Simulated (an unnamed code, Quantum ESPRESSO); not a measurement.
# CaSe (Fm-3m): third-order response, part 3 of 3

Which lines does CaSe (Fm-3m) show in Raman and infrared spectra?

Quantum ESPRESSO 8.0 development, patched; DFT LDA, scalar-relativistic, plane waves, PseudoDojo norm-conserving pseudopotentials.

So far. Step 5 (Linear response at Γ): The acoustic modes at Γ come out as far as 1.9 cm⁻¹ from zero, where they should vanish, a small numerical error; the Born charges miss their sum rule by 0.0056 e, which is good. Step 6 (Zone-centre analysis): The rule moves no optical mode by more than 0.1 cm⁻¹. The relaxed cell has a = 5.790 Å (conventional setting).

The database entry behind the starting cell differs from later determinations by our own check (0.1 to 0.3 % short, probably kX units), so it need not match the best structure at ambient conditions.

**8. Sum rules set otherwise (asr no)**

Without the rule the raw error of the acoustic modes shows.

The input, dynmat.in:

```
&INPUT
  fildyn = 'g.dyn'
  asr    = 'no'
  fileig = 'dynmat.eig'
  lperm  = .true.
/
```

Run with:

```console
$ dynmat.x -in dynmat.in > dynmat.out
```

The log of the run:

```text
[banner, memory and clock lines left out]
Program DYNMAT v.8.0dev

     Reading Dynamical Matrix from file g.dyn
     ...Force constants read
     ...epsilon and Z* read
     ...Raman cross sections read
     A direction for q was not specified:TO-LO splitting will be absent

     Polarizability (A^3 units)
     multiply by 0.372622 for Clausius-Mossotti correction (not under assume_isolated = 'mt')
        19.502316    0.000000    0.000000
         0.000000   19.502316    0.000000
         0.000000   -0.000000   19.502316

     IR activities are in (D/A)^2/amu units

# mode   [cm-1]    [THz]      IR
    1      1.86    0.0557    0.0000
    2      1.86    0.0557    0.0000
    3      1.86    0.0557    0.0000
    4    191.55    5.7424    4.8186
    5    191.55    5.7424    4.8186
    6    191.55    5.7424    4.8186

Electronic dielectric permittivity tensor (relative, adimensional)
         6.051057    0.000000    0.000000
         0.000000    6.051057    0.000000
         0.000000   -0.000000    6.051057

 ... with zone-center polar mode contributions
        11.824227    0.000000   -0.000000
         0.000000   11.824227    0.000000
        -0.000000    0.000000   11.824227
```

Read from the output:

```yaml
mean_static_dielectric_constant: 11.82
```

Zone-centre frequencies as printed; negative means imaginary. Modes:

```
mode  frequency (cm⁻¹)
   1              1.86
   2              1.86
   3              1.86
   4             191.6
   5             191.6
   6             191.6
```

Against the first rule no mode moves by more than 1.9 cm⁻¹.

**9. The LO-TO splitting (1 0 0)**

A longitudinal polar mode sets up a macroscopic field that stiffens it; the term hangs on the direction from which q goes to zero.

The input, dynmat.in:

```
&INPUT
  fildyn = 'g.dyn'
  asr    = 'simple'
  fileig = 'dynmat.eig'
  q(1)   = 1.0
  q(2)   = 0.0
  q(3)   = 0.0
/
```

Run with:

```console
$ dynmat.x -in dynmat.in > dynmat.out
```

The log of the run:

```text
[banner, memory and clock lines left out]
Program DYNMAT v.8.0dev

     Reading Dynamical Matrix from file g.dyn
     ...Force constants read
     ...epsilon and Z* read
     ...Raman cross sections read

     Polarizability (A^3 units)
     multiply by 0.372622 for Clausius-Mossotti correction (not under assume_isolated = 'mt')
        19.502316    0.000000    0.000000
         0.000000   19.502316    0.000000
         0.000000   -0.000000   19.502316

     IR activities are in (D/A)^2/amu units

# mode   [cm-1]    [THz]      IR
    1     -0.00   -0.0000    0.0000
    2     -0.00   -0.0000    0.0000
    3      0.00    0.0000    0.0000
    4    191.55    5.7425    4.8224
    5    191.55    5.7425    4.8224
    6    267.81    8.0288    4.8224
```

Numbers from this step:

```yaml
highest_mode_moved_by_the_lo_to_term: 267.8 cm⁻¹
```

Zone-centre frequencies as printed; negative means imaginary. Modes:

```
mode  frequency (cm⁻¹)
   1                 0
   2                 0
   3                 0
   4             191.6
   5             191.6
   6             267.8
```

The field moves one mode, from 192 to 268 cm⁻¹; the others stay.

**10. The same in the unnamed code**

A second program on the same cell, potentials, cutoff and meshes tests the implementation of the phonon response, not its convergence. Its field response is summed in its own way. Its k mesh is centred on Γ.

This step: DFT LDA, scalar-relativistic, plane waves, PseudoDojo norm-conserving pseudopotentials (unnamed code).

The input, input.yaml:

```yaml
crystal:
  lattice:
    - [-2.8948624121, 0.0, 2.8948624121]
    - [0.0, 2.8948624121, 2.8948624121]
    - [-2.8948624121, 2.8948624121, 0.0]
  atoms:
    - { symbol: Ca, position: [0.0, 0.0, 0.0] }
    - { symbol: Se, position: [0.5, 0.5, 0.5] }
kpoints:
  mp_grid: { grid: [8, 8, 8] }
hamiltonian:
  xc: lda
  pseudopotentials: { kind: nc, accuracy: standard }
scf:
  occupations: { method: fixed }
output:
  eigenvalues: true
basis:
  ecutwfc: 1170.09
phonons:
  method: dfpt
  dielectric: true
  rigid_motions: translations
  raman: true
```

Run with:

```console
$ dft run input.yaml --threads 4 --pin off --max-ram 8192MiB --backend cpu --events-out ev --progress --plain --runs-dir out
```

The log of the run:

```text
Engine: dft, x86_64-unknown-linux-gnu
Pseudopotentials: kind: nc
Pseudopotential: Ca, nc, valence charge 10, recommended cutoff 979.609905 eV (normal), Ca.nc.paw (PseudoDojo's, or run here from an input of PseudoDojo's; its table is named by hamiltonian.pseudopotentials.accuracy)
Pseudopotential: Se, nc, valence charge 16, recommended cutoff 1170.089609 eV (normal), Se.nc.paw (PseudoDojo's, or run here from an input of PseudoDojo's; its table is named by hamiltonian.pseudopotentials.accuracy)
Functional definition: SPW92
  exchange = slater_x
  correlation = pw_c
Crystal: 2 atoms, lattice volume = 48.519 Å³
Basis set: ecut = 1170.09 eV, 4477 PW (Γ), exchange–correlation on 96×96×96 points (8 copies of the dense FFT grid, shifted against one another)
Bands: 17, of which v1, the nominal top of the filled ones, is band 13 counted from 1 (12 counted from 0)
Symmetry: 48 space group operations
k-points: 59 of 512 (irreducible under 8 space group operations, time reversal used)
Non-local potential: Ca, projectors of the file, l = 0: 2, l = 1: 2, l = 2: 2
Non-local potential: Se, projectors of the file, l = 0: 2, l = 1: 2, l = 2: 2
Initial density: superposition of atomic densities (chi_scale 0.1, normalization cell, long waves kept (reshape's long-wave potential 0.00 eV rms))
Initial wavefunctions: pseudopotential atomic-orbital guess
Functional: x = slater, c = lda
SCF iter   1: F=—  HF=-4355.803543 eV  |F-HF|=—  |Δ(HF+E_count)|=         —  Δρ=7.96e-2  dr2=4.90e0  ethr=3.10e-3  ⟨swp⟩=7.0  Hψ=5330  notcnv=0  defer=80
preconditioner: auto → none  [insulator: Δε(μ)=0.012 eV  Ē_g=7.012 eV  n_scr=14 (ndim 8)  ℏωp=15.1 eV  f_vac=0.000  ε∞_Penn≈5.6]
SCF iter   2: F=—  HF=-4354.333452 eV  |F-HF|=—  |Δ(HF+E_count)|=    1.47e0  Δρ=2.88e-2  dr2=6.31e-1  ethr=3.10e-3  ⟨swp⟩=5.0  Hψ=3027  notcnv=0  defer=87
SCF iter   3: F=—  HF=-4354.126883 eV  |F-HF|=—  |Δ(HF+E_count)|=   2.07e-1  Δρ=1.09e-2  dr2=4.29e-2  ethr=2.43e-3  ⟨swp⟩=3.2  Hψ=1567  notcnv=0  defer=76
SCF iter   4: F=—  HF=-4354.121191 eV  |F-HF|=—  |Δ(HF+E_count)|=   5.69e-3  Δρ=2.82e-3  dr2=5.12e-3  ethr=1.65e-4  ⟨swp⟩=3.7  Hψ=1847  notcnv=0  defer=107
SCF iter   5: F=—  HF=-4354.119294 eV  |F-HF|=—  |Δ(HF+E_count)|=   1.90e-3  Δρ=7.95e-4  dr2=4.63e-4  ethr=1.97e-5  ⟨swp⟩=3.4  Hψ=1788  notcnv=0  defer=107
SCF iter   6: F=—  HF=-4354.119111 eV  |F-HF|=—  |Δ(HF+E_count)|=   1.83e-4  Δρ=6.61e-5  dr2=3.49e-6  ethr=1.78e-6  ⟨swp⟩=3.1  Hψ=1728  notcnv=0  defer=113
SCF iter   7: F=—  HF=-4354.119089 eV  |F-HF|=—  |Δ(HF+E_count)|=   2.23e-5  Δρ=1.45e-5  dr2=1.12e-7  ethr=1.34e-8  ⟨swp⟩=2.2  Hψ=1418  notcnv=0  defer=111
SCF iter   8: F=—  HF=-4354.118994 eV  |F-HF|=—  |Δ(HF+E_count)|=   9.48e-5  Δρ=3.72e-6  dr2=1.19e-8  ethr=4.31e-10  ⟨swp⟩=2.9  Hψ=1757  notcnv=0  defer=47
SCF iter   9: F=—  HF=-4354.118994 eV  |F-HF|=—  |Δ(HF+E_count)|=   4.94e-9  Δρ=3.80e-7  dr2=1.43e-10  ethr=4.57e-11  ⟨swp⟩=2.3  Hψ=1385  notcnv=0  defer=47
SCF iter  10: F=-4354.118994 eV  HF=-4354.118994 eV  |F-HF|=1.82e-12  |Δ(HF+E_count)|=  5.46e-11  Δρ=6.43e-8  dr2=6.84e-13  ethr=1.00e-12  ⟨swp⟩=11.9  Hψ=7547  notcnv=0
SCF 1 converged in 10 iterations: F = -4354.118994 eV  dr2 = 6.84e-13
DFPT response loops at Γ: preconditioner auto → none (the input reference at scf.mixing.eps_inf says where Resta's filter doesn't serve); β = 0.50; Broyden in place of MSR1
── the response to a field inside a basis, on 10×10×10 k-points: an SCF that follows is theirs, and a resumed run solves both again ──
Bands: 14, of which v1, the nominal top of the filled ones, is band 13 counted from 1 (12 counted from 0)
k-points: 110
Initial density: handed on by an earlier stage of this run
Initial wavefunctions: pseudopotential atomic-orbital guess (no wavefunctions were taken with the density)
Eigensolver: Dense (110 Hₖ)
SCF iter   1: F=—  HF=-4354.113086 eV  |F-HF|=—  |Δ(HF+E_count)|=         —  Δρ=1.36e-4  dr2=1.43e-6  ethr=1.00e-1
preconditioner: auto → none  [insulator: Δε(μ)=1.799 eV  Ē_g=7.714 eV  n_scr=14 (ndim 8)  ℏωp=15.1 eV  f_vac=0.000  ε∞_Penn≈4.8]
SCF iter   2: F=—  HF=-4354.113086 eV  |F-HF|=—  |Δ(HF+E_count)|=   1.88e-7  Δρ=5.69e-5  dr2=1.90e-7  ethr=5.49e-9
SCF iter   3: F=—  HF=-4354.113086 eV  |F-HF|=—  |Δ(HF+E_count)|=   7.54e-8  Δρ=8.62e-6  dr2=3.08e-9  ethr=7.31e-10
SCF iter   4: F=—  HF=-4354.113086 eV  |F-HF|=—  |Δ(HF+E_count)|=   4.85e-9  Δρ=9.31e-7  dr2=1.84e-10  ethr=1.18e-11
SCF iter   5: F=-4354.113086 eV  HF=-4354.113086 eV  |F-HF|=2.64e-11  |Δ(HF+E_count)|=  9.09e-13  Δρ=1.94e-7  dr2=3.18e-11  ethr=1.00e-12
SCF 1 converged in 5 iterations: F = -4354.113086 eV  dr2 = 3.18e-11
DFPT response loops at Γ: mixed as the last ones told, above
DFPT response loops at Γ: mixed as the last ones told, above
SCF converged after 10 iterations
Free energy (F): -4354.118994 eV
Harris-Foulkes:  -4354.118994 eV  (|F-HF|=1.82e-12)
Internal energy: -4354.118994 eV  (E = F + TS)
E sigma→0 (E₀):  -4354.118994 eV
Fermi energy:    7.916619 eV
--- Per-component energies (eV) ---
  E_band       = -490.811812
  E_kinetic    = 2493.103006
  E_local      = -3439.586544  (includes V_loc(G=0)·N_el)
  E_nonlocal   = -1297.951627
  E_hartree    = 1202.995282
  E_xc         = -849.295733
  E_vxc        = -652.367241  (∫ρ·V_xc dr)
  E_ewald      = -2463.383378
  E_smearing   = -0.000000  (= −TS)
  E_closure    = 0.000000  (closes the sum)
  Σ components = -4354.118994   (vs F -4354.118994, Δ=0.00e0)
--- Band table (eV; the first three rows and the last of 59) ---
  k-point 0: bands = [... 9 lower, -4.1838, 7.9166, 7.9166, 7.9166, 11.3614, 11.4374, 11.4374, 11.4374]
  k-point 1: bands = [... 9 lower, -4.0739, 7.0714, 7.6335, 7.6335, 11.4115, 11.6701, 11.6701, 12.3430]
  k-point 2: bands = [... 9 lower, -3.7943, 5.7261, 7.1064, 7.1064, 11.5221, 12.2337, 12.2337, 13.6772]
  k-point 58: bands = [... 9 lower, -3.5364, 5.2110, 6.9153, 6.9153, 9.6292, 12.9538, 13.0534, 14.0068]
--- Phonons (Γ-DFPT): 2 representative perturbations + reference, on 59 of 512 k-points (Σ response iterations 6) ---
  k mesh reduced under 8 symmetry operations, with k and −k counted as one. Each operation leaves every solved perturbation unchanged. A smaller set is not considered because the run solves the response to a homogeneous field
  ASR residual: 1.139e-4 → 0.000e0 eV/Å²; symmetrization residual: 1.420e-5 eV/Å²
  ASR residual per site (eV/Å²): 6.57e-5 1.14e-4
  Γ frequencies (cm⁻¹): 0.00 0.00 0.00 191.57 191.57 191.57
  ε∞ (high-frequency dielectric tensor):
        6.013714    -0.000000    -0.000000
       -0.000000     6.013714    -0.000000
       -0.000000    -0.000000     6.013714
  ε⁰ (static dielectric tensor: ions relaxed, cell fixed):
       11.760072    -0.000000    -0.000000
       -0.000000    11.760072     0.000000
       -0.000000     0.000000    11.760072
  ε⁰ − ε∞ (ionic part):
        5.746358    -0.000000    -0.000000
       -0.000000     5.746358     0.000000
       -0.000000     0.000000     5.746358
  softest optical mode at Γ: 191.57 cm⁻¹; the repairs (sum rule, projections) moved no ω² at Γ by more than (1.01 cm⁻¹)²
  Born effective charges Z* (e; rows j = field, columns β = displacement):
    site 0:
         2.35124   -0.00000   -0.00000
         0.00000    2.35124    0.00000
        -0.00000    0.00000    2.35124
    site 1:
        -2.35124    0.00000    0.00000
        -0.00000   -2.35124   -0.00000
         0.00000   -0.00000   -2.35124
  Z* charge neutrality: 4.402e-4 e pre-enforcement
  solved inside a basis spanned on kpoints, on 10×10×10 k-points transformed towards the longest dipole: ε∞ is read to err by 1.6e-2, Z* by 1.7e-2 e (field_mesh: kpoints solves on kpoints); Z* is corrected for what the basis lacks
  Raman tensors (in the event stream and the table raman_tensors.tsv): an entry may err by 1.3e-3 Å², one of the second-order susceptibility by 2.1e-19 pm/V (basis, points and sum rule); their sum over the sites missed zero by 4.387e-21 Å² ahead of its enforcement
  optical modes at Γ without the LO–TO term, one row a degenerate level:
      ω (cm⁻¹)  modes    IR ((D/Å)²/amu)  static Raman (Å⁴/amu)  depolarisation
        191.57      3            14.3923                 0.0000               —
  optical modes at Γ + LO–TO along q̂ = [1.0000, 0.0000, 0.0000]:
      ω (cm⁻¹)  modes    IR ((D/Å)²/amu)  static Raman (Å⁴/amu)  depolarisation
        191.57      2             9.5949                 0.0000               —
        267.90      1             4.7974                 0.0000               —
  optical modes at Γ + LO–TO along q̂ = [0.0000, 1.0000, 0.0000]:
      ω (cm⁻¹)  modes    IR ((D/Å)²/amu)  static Raman (Å⁴/amu)  depolarisation
        191.57      2             9.5949                 0.0000               —
        267.90      1             4.7974                 0.0000               —
  optical modes at Γ + LO–TO along q̂ = [0.0000, 0.0000, 1.0000]:
      ω (cm⁻¹)  modes    IR ((D/Å)²/amu)  static Raman (Å⁴/amu)  depolarisation
        191.57      2             9.5949                 0.0000               —
        267.90      1             4.7974                 0.0000               —
```

The job ended after 2.3 min (4 threads; peak memory 1.7 GiB; 8.8 min of CPU time).

Numbers from this step:

- sum-rule residual before enforcement: 1.14e-4 eV/Å²
- miss of the charge sum rule: 4.40e-4 e
- estimated error of the dielectric tensor: 0.01574
- estimated error of the Born charges: 0.01737 e
- mean high-frequency dielectric constant: 6.014
- largest Born charge in size (third of the trace): 2.351 e
- mean static dielectric constant: 11.76
- highest mode moved by the LO-TO term: 267.9 cm⁻¹

Transverse modes. Infrared lines, with heights relative to the strongest:

```
position (cm⁻¹)  label  IR intensity ((D/Å)²/amu), degenerate modes summed, relative
            192    T1u                                                           100
```

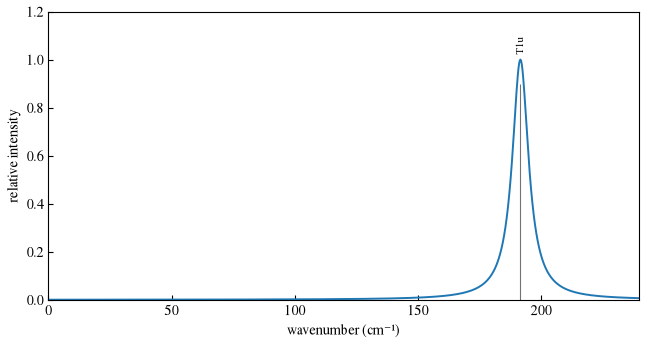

The infrared spectrum, broadened with Lorentzians of width 8 cm⁻¹; bars mark the lines.

**11. Side by side: QE PseudoDojo and the unnamed code, PseudoDojo**

Worked out from the results:

| Quantity | Value |
| --- | --- |
| root-mean-square difference | 0.02 cm⁻¹ |
| largest difference | 0.02 cm⁻¹ |

Frequencies side by side, by row:

```
q (reciprocal lattice)  mode  QE PseudoDojo (cm⁻¹)  unnamed, PseudoDojo (cm⁻¹)
                 0 0 0     1                     0                          0
                 0 0 0     2                     0                          0
                 0 0 0     3                     0                          0
                 0 0 0     4                 191.6                      191.6
                 0 0 0     5                 191.6                      191.6
                 0 0 0     6                 191.6                      191.6
```

The two runs side by side. Further quantities:

```
                                                                               quantity  QE PseudoDojo  unnamed, PseudoDojo
                                                                                mean ε∞          6.051               6.014
largest Born charge in size (e; the first before, the second after the charge sum rule)           2.36               2.351
                                                       summed IR intensity ((D/Å)²/amu)          14.47               14.39
```

At the zone centre the largest difference (acoustic modes at Γ apart) is 0.01 % of the highest mode.

**12. Summary of results**

```json
{"space group after relaxation": "Fm-3m", "volume per atom": "24.3 Å³", "gap on the k-mesh": "1.71 eV", "highest optical zone-centre mode (no LO-TO term)": "191.6 cm⁻¹", "highest mode moved by the LO-TO term": "267.8 cm⁻¹", "mean high-frequency dielectric constant": "6.05", "largest Born charge in size (third of the trace)": "2.36 e", "mean static dielectric constant": "11.8", "imaginary optical modes at the zone centre (no q mesh in this session)": "none", "largest difference from the unnamed code, PseudoDojo": "0.02 cm⁻¹"}
```

**Reading.** No mode is Raman active in this structure; the strongest infrared line lies at 192 cm⁻¹. At the LDA level the optical modes of CaSe (Fm-3m) at the zone centre (no LO-TO term) lie at 192 cm⁻¹. Along the directions run, the highest mode that the macroscopic field moves lies at 268 cm⁻¹. Lattice motion raises the mean dielectric constant from 6.051 to 11.83. The Born charge of Se is -2.360 e against a formal charge of -2, somewhat above it. The Lyddane-Sachs-Teller relation holds: (ωLO/ωTO)² is 1.95 and ε₀/ε∞ is 1.95. QE PseudoDojo and the unnamed code, PseudoDojo agree to 0.02 cm⁻¹ (0.01 % of the highest mode compared) on all solved modes but the acoustic ones at Γ, without the LO-TO term. These are harmonic frequencies at zero temperature: anharmonic shifts and linewidths and thermal expansion are left out. The build is a development version in which the Raman tensors of release 7.5 are mended; dynmat.x leaves out the electro-optic term of LO lines.

[Host names and launcher messages were left out of these logs when they were recorded.]

[Logs are printed without paths, hosts, clocks, repeated set-up lines and the standing remarks that a program may print on its own settings, such as how far it seeks lower states.]

[Hosts, paths, dates, database ids (printed as entryN), source tags and the programs' standing remarks are cut or masked in the printed files.]
